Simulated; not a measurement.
**F₃HMoOS: single points with varied inputs**

Aim: run F₃HMoOS under a spread of inputs, and see what each costs and gives.

The runs use an electronic-structure code, Gaussian basis; the settings change from run to run.

## (1) The relaxed structure

An earlier PBE0-D4 in a triple-zeta def2 set relaxation fixed the geometry. Mo takes a core potential in def2 sets; no spin-orbit term is included.

SMILES `[OH][Mo]([F])([F])([F])=[S]`, 7 atoms, charge 0, spin multiplicity 1.

Atoms are counted from 1 here; the program's logs count them from 0.

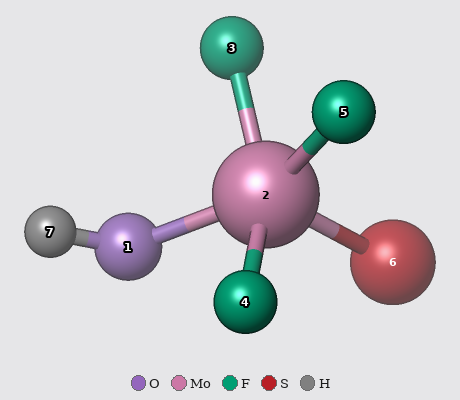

The structure; oxygen purple, molybdenum pink, fluorine teal, sulfur red, hydrogen grey; atoms are numbered from 1 in the order of the file.

Geometry (Å):

```xyz
7
charge 0, multiplicity 1
O     0.0178   -1.3749    0.6710
Mo   -0.0326    0.3282   -0.0450
F     1.8159    0.3510    0.0187
F    -1.5530   -0.1650   -0.9756
F     0.2126    1.4725   -1.4679
S    -0.6775    1.5082    1.5267
H     0.2781   -2.1879    0.2266
```

## (2) r2SCAN/def2-TZVPD

Set apart from the defaults: coordinates scaled by 0.92, rVV10 dispersion, the search for lower states set to full.

Input file in.yaml:

```yaml
crystal:
  periodic: [false, false, false]
  atoms:
    - {symbol: O, position_ang: [0.016337, -1.264878, 0.617280]}
    - {symbol: Mo, position_ang: [-0.029959, 0.301965, -0.041374]}
    - {symbol: F, position_ang: [1.670635, 0.322890, 0.017206]}
    - {symbol: F, position_ang: [-1.428716, -0.151812, -0.897536]}
    - {symbol: F, position_ang: [0.195581, 1.354701, -1.350496]}
    - {symbol: S, position_ang: [-0.623340, 1.387573, 1.404577]}
    - {symbol: H, position_ang: [0.255857, -2.012908, 0.208484]}
basis:
  gaussian: {orbitals: def2-TZVPD}
hamiltonian: {xc: {name: r2SCAN}, dispersion: rvv10}
scf: {lower_state_search: full}
output: {forces: true}
```

Command:

```bash
$ dft run in.yaml --threads 2 --pin off --events-out ev --progress --plain --max-ram 22528MiB --backend cpu
```

The log of the run:

```text
Functional definition: r2SCAN+rVV10
  name "r2SCAN+rVV10"
  cite "Furness, Kaplan, Ning, Perdew & Sun, J. Phys. Chem. Lett. 11, 8208 (2020) doi:10.1021/acs.jpclett.0c02405"
  cite "Furness, Kaplan, Ning, Perdew & Sun, J. Phys. Chem. Lett. 11, 9248 (2020) doi:10.1021/acs.jpclett.0c03077"
  cite "Vydrov & Van Voorhis, J. Chem. Phys. 133, 244103 (2010) doi:10.1063/1.3521275"
  cite "Sabatini, Gorni & de Gironcoli, Phys. Rev. B 87, 041108(R) (2013) doi:10.1103/PhysRevB.87.041108"
  cite "Ning et al., Phys. Rev. B 106, 075422 (2022) doi:10.1103/PhysRevB.106.075422"
  parent "r2scan"
  parameter k0 = 0.174
  parameter k1 = 0.065
  parameter a1 = 4.9479
  exchange = r2scan_x(k0 = k0, k1 = k1, a1 = a1)
  correlation = r2scan_c + rvv10(11.95, 0.0093)
1427 factors; their error is unknown
mean field evaluation 1: about -22896.4154 eV, gradient 8.5e1 eV
mean field evaluation 2: about -22823.9173 eV, gradient 2.1e2 eV
mean field evaluation 4: about -22905.5676 eV, gradient 2.4e1 eV
mean field evaluation 8: about -22906.8039 eV, gradient 4.1e-1 eV
mean field evaluation 16: about -22906.7912 eV, gradient 6.0e-4 eV
mean field evaluation 32: about -22906.6497 eV, gradient 9.2e0 eV
mean field evaluation 64: about -22906.7912 eV, gradient 6.6e-3 eV
mean field -22906.79120330 eV, -841.8090499405 hartree, gradient 1.5e-5 eV, S^2 0.000000; 3 other end points of the search recorded, 0 dependent functions left out
the calculation of the forces begins
reference -22906.79122799 eV, -841.8090508478 hartree; 33, 33 occupied and 222, 222 virtual orbitals, 1427 factors
Total energy: -22906.79122799 eV, -841.8090508478 hartree
Atom 0 at     0.016337    -1.264878     0.617280 Å, force    -0.999572    -3.391559     5.080666 eV/Å
Atom 1 at    -0.029959     0.301965    -0.041374 Å, force     0.152665    -0.373710    -0.337111 eV/Å
Atom 2 at     1.670635     0.322890     0.017206 Å, force     7.881739     0.022072     0.215255 eV/Å
Atom 3 at    -1.428716    -0.151812    -0.897536 Å, force    -6.433647    -2.171167    -4.011137 eV/Å
Atom 4 at     0.195581     1.354701    -1.350496 Å, force     1.123995     4.971116    -6.382200 eV/Å
Atom 5 at    -0.623340     1.387573     1.404577 Å, force    -3.106181     5.736331     7.543143 eV/Å
Atom 6 at     0.255857    -2.012908     0.208484 Å, force     1.381001    -4.793083    -2.108617 eV/Å
Dipole moment:     0.077999    -0.487833    -0.007616 e Å
```

Run time: 33 s. Hardware: 2 threads of AMD EPYC 7R13, shared host; peak memory 0.89 GiB.

Largest force 9.973 eV/Å, dipole 2.37 D.

## (3) revPBE0/x2c-TZVPPall

Set apart from the defaults: charge -1, multiplicity 2, D4 dispersion, the search for lower states set to full.

Input file in.yaml:

```yaml
crystal:
  periodic: [false, false, false]
  atoms:
    - {symbol: O, position_ang: [0.017757, -1.374868, 0.670957]}
    - {symbol: Mo, position_ang: [-0.032564, 0.328223, -0.044972]}
    - {symbol: F, position_ang: [1.815908, 0.350968, 0.018702]}
    - {symbol: F, position_ang: [-1.552952, -0.165013, -0.975583]}
    - {symbol: F, position_ang: [0.212589, 1.472501, -1.467931]}
    - {symbol: S, position_ang: [-0.677543, 1.508232, 1.526714]}
    - {symbol: H, position_ang: [0.278106, -2.187943, 0.226613]}
basis:
  gaussian: {orbitals: x2c-TZVPPall}
total_charge: -1
magnetization: {spin_polarized: true, initial_magnetization: 1}
hamiltonian: {xc: {name: revPBE0}, dispersion: d4}
scf: {lower_state_search: full}
output: {forces: true}
```

Launched as before.

The log of the run:

```text
Functional definition: revPBE0
  name "revPBE0"
  cite "Zhang & Yang, Phys. Rev. Lett. 80, 890 (1998) doi:10.1103/PhysRevLett.80.890"
  cite "Adamo & Barone, J. Chem. Phys. 110, 6158 (1999) doi:10.1063/1.478522"
  cite "Perdew, Burke & Ernzerhof, Phys. Rev. Lett. 77, 3865 (1996) doi:10.1103/PhysRevLett.77.3865"
  parameter a = 0.25
  parameter kappa = 1.245
  parameter beta = 0.06672455060314922
  exchange = (1 - a)*pbe_x(kappa = kappa, mu = beta*pi^2/3) + a*exact_x
  correlation = pbe_c(beta = beta)
1594 factors; their error is unknown
mean field evaluation 1: about -131247.8181 eV, gradient 4.1e1 eV
mean field evaluation 2: about -131189.6501 eV, gradient 1.4e2 eV
mean field evaluation 4: about -131252.8084 eV, gradient 1.2e1 eV
mean field evaluation 8: about -131253.4468 eV, gradient 2.4e-1 eV
mean field evaluation 16: about -131253.6694 eV, gradient 1.8e-2 eV
mean field evaluation 32: about -131248.0342 eV, gradient 4.1e1 eV
mean field evaluation 64: about -131026.1879 eV, gradient 2.2e2 eV
mean field evaluation 96: about -131253.6694 eV, gradient 2.5e-5 eV
mean field evaluation 128: about -131253.6694 eV, gradient 1.6e-5 eV
mean field evaluation 160: about -131253.6694 eV, gradient 5.3e-5 eV
mean field evaluation 192: about -131252.8804 eV, gradient 6.7e-1 eV
mean field -131253.66942236 eV, -4823.4833843391 hartree, gradient 2.4e-5 eV, S^2 0.757800; 9 other end points of the search recorded, 0 dependent functions left out
the calculation of the forces begins
reference -131253.66948723 eV, -4823.4833867230 hartree; 48, 47 occupied and 211, 212 virtual orbitals, 1594 factors
Total energy: -131254.17217241 eV, -4823.5018600627 hartree
Relativity: scalar
Atom 0 at     0.017757    -1.374868     0.670957 Å, force     0.345064    -3.358645     0.553974 eV/Å
Atom 1 at    -0.032564     0.328223    -0.044972 Å, force    -0.594158     1.948470     1.027614 eV/Å
Atom 2 at     1.815908     0.350968     0.018702 Å, force     2.123840    -0.308323    -0.146930 eV/Å
Atom 3 at    -1.552952    -0.165013    -0.975583 Å, force    -1.539115    -0.868978    -1.229403 eV/Å
Atom 4 at     0.212589     1.472501    -1.467931 Å, force     0.409690     1.070446    -1.954780 eV/Å
Atom 5 at    -0.677543     1.508232     1.526714 Å, force    -0.617804     1.083613     1.531702 eV/Å
Atom 6 at     0.278106    -2.187943     0.226613 Å, force    -0.127517     0.433416     0.217824 eV/Å
Dipole moment:     0.098590    -0.453126    -0.094991 e Å
```

Run time: 1.7 min. Hardware: 2 threads of AMD EPYC 7R13, shared host; peak memory 1.6 GiB.

Largest force 3.421 eV/Å, ⟨S²⟩ 0.758.

## (4) SVWN5/x2c-TZVPPall

Set apart from the defaults: charge -1, multiplicity 2, atoms shaken by 0.08 Å.

Input file in.yaml:

```yaml
crystal:
  periodic: [false, false, false]
  atoms:
    - {symbol: O, position_ang: [-0.115504, -1.347723, 0.711408]}
    - {symbol: Mo, position_ang: [-0.047127, 0.413544, -0.037336]}
    - {symbol: F, position_ang: [1.837843, 0.270957, -0.093060]}
    - {symbol: F, position_ang: [-1.514488, -0.200606, -0.946669]}
    - {symbol: F, position_ang: [0.198630, 1.608060, -1.439783]}
    - {symbol: S, position_ang: [-0.727755, 1.460511, 1.584824]}
    - {symbol: H, position_ang: [0.281861, -2.274581, 0.094898]}
basis:
  gaussian: {orbitals: x2c-TZVPPall}
total_charge: -1
magnetization: {spin_polarized: true, initial_magnetization: 1}
hamiltonian: {xc: {name: SVWN5}}
output: {forces: true}
```

The command is unchanged.

The log of the run:

```text
Functional definition: SVWN5
  name "SVWN5"
  cite "Dirac, Proc. Camb. Phil. Soc. 26, 376 (1930) doi:10.1017/S0305004100016108"
  cite "Slater, Phys. Rev. 81, 385 (1951) doi:10.1103/PhysRev.81.385"
  cite "Vosko, Wilk & Nusair, Can. J. Phys. 58, 1200 (1980) doi:10.1139/p80-159"
  exchange = slater_x
  correlation = vwn5_c
1501 factors; their error is unknown
mean field evaluation 1: about -131028.8383 eV, gradient 4.0e1 eV
mean field evaluation 2: about -130839.5782 eV, gradient 2.2e2 eV
mean field evaluation 4: about -131031.4756 eV, gradient 2.9e1 eV
mean field evaluation 8: about -131034.7604 eV, gradient 1.1e0 eV
mean field evaluation 16: about -131034.7468 eV, gradient 3.0e-3 eV
mean field evaluation 32: about -131033.4711 eV, gradient 9.9e0 eV
mean field -131034.74679295 eV, -4815.4381260995 hartree, gradient 9.1e-6 eV, S^2 0.753096; 8 other end points of the search recorded, 0 dependent functions left out
the calculation of the forces begins
reference -131034.74685718 eV, -4815.4381284598 hartree; 48, 47 occupied and 211, 212 virtual orbitals, 1501 factors
Total energy: -131034.74685718 eV, -4815.4381284598 hartree
Relativity: scalar
Atom 0 at    -0.115504    -1.347723     0.711408 Å, force     1.818267    -5.104174    -2.421546 eV/Å
Atom 1 at    -0.047127     0.413544    -0.037336 Å, force     1.185470    -0.987968     0.524536 eV/Å
Atom 2 at     1.837843     0.270957    -0.093060 Å, force     0.462865    -0.087422    -0.073174 eV/Å
Atom 3 at    -1.514488    -0.200606    -0.946669 Å, force    -1.359151    -0.322402    -1.380829 eV/Å
Atom 4 at     0.198630     1.608060    -1.439783 Å, force     0.047086     0.697723    -1.205437 eV/Å
Atom 5 at    -0.727755     1.460511     1.584824 Å, force    -0.584927     1.494501     1.889318 eV/Å
Atom 6 at     0.281861    -2.274581     0.094898 Å, force    -1.569610     4.309742     2.667131 eV/Å
Dipole moment:     0.029956    -0.277343    -0.089146 e Å
```

It took 13 s on 2 threads of AMD EPYC 7R13, shared host; peak memory 0.67 GiB.

Largest force 5.935 eV/Å, ⟨S²⟩ 0.753.

## (5) MP2/cc-pVTZ-DK

Input file in.yaml:

```yaml
crystal:
  periodic: [false, false, false]
  atoms:
    - {symbol: O, position_ang: [0.017757, -1.374868, 0.670957]}
    - {symbol: Mo, position_ang: [-0.032564, 0.328223, -0.044972]}
    - {symbol: F, position_ang: [1.815908, 0.350968, 0.018702]}
    - {symbol: F, position_ang: [-1.552952, -0.165013, -0.975583]}
    - {symbol: F, position_ang: [0.212589, 1.472501, -1.467931]}
    - {symbol: S, position_ang: [-0.677543, 1.508232, 1.526714]}
    - {symbol: H, position_ang: [0.278106, -2.187943, 0.226613]}
basis:
  gaussian: {orbitals: cc-pVTZ-DK}
hamiltonian: {xc: {name: HF}}
correlation: {method: mp2}
output: {forces: true}
```

The command is unchanged.

The log of the run:

```text
Functional definition: HF
  name "HF"
  cite "Fock, Z. Phys. 61, 126 (1930) doi:10.1007/BF01340294"
  parent pbe
  exchange = exact_x
  correlation = 0
1609 factors; integrals over basis functions are off by at most 9.5e-4 eV
mean field evaluation 1: about -131122.5890 eV, gradient 8.1e1 eV
mean field evaluation 2: about -131122.6615 eV, gradient 8.1e1 eV
mean field evaluation 4: about -131133.1693 eV, gradient 1.6e1 eV
mean field evaluation 8: about -131133.6358 eV, gradient 1.3e0 eV
mean field evaluation 16: about -131133.6469 eV, gradient 6.9e-6 eV
mean field -131133.64686024 eV, -4819.0726365356 hartree, gradient 6.9e-6 eV, S^2 0.000000; 0 other end points of the search recorded, 0 dependent functions left out; unrestricted orbitals would lower it
23 core orbitals not correlated: weight in the atoms' cores, before any rotation towards them, 1.000 or more for the frozen orbitals, at most 0.000 for the correlated occupied ones
reference -131133.64686024 eV, -4819.0726365356 hartree; 24, 24 occupied and 198, 198 virtual orbitals, 1609 factors
second order -48.74062693 eV of doubles, -0.00000000 eV of singles
the calculation of the forces begins
Total energy: -131182.38748717 eV, -4820.8638215378 hartree
Relativity: scalar
Atom 0 at     0.017757    -1.374868     0.670957 Å, force    -0.166710    -0.347703     0.743308 eV/Å
Atom 1 at    -0.032564     0.328223    -0.044972 Å, force     0.499318    -0.931111    -1.208236 eV/Å
Atom 2 at     1.815908     0.350968     0.018702 Å, force     0.663950     0.148820     0.170399 eV/Å
Atom 3 at    -1.552952    -0.165013    -0.975583 Å, force    -0.663643    -0.054669    -0.221254 eV/Å
Atom 4 at     0.212589     1.472501    -1.467931 Å, force     0.016059     0.563291    -0.345300 eV/Å
Atom 5 at    -0.677543     1.508232     1.526714 Å, force    -0.417208     0.723186     1.037158 eV/Å
Atom 6 at     0.278106    -2.187943     0.226613 Å, force     0.068234    -0.101813    -0.176075 eV/Å
Dipole moment:    -0.072089    -0.292929     0.399682 e Å
```

Wall time 33 s (2 threads of AMD EPYC 7R13, shared host); peak memory 0.98 GiB.

Largest force 1.605 eV/Å, dipole 2.41 D.

[end of part 1 of 2]
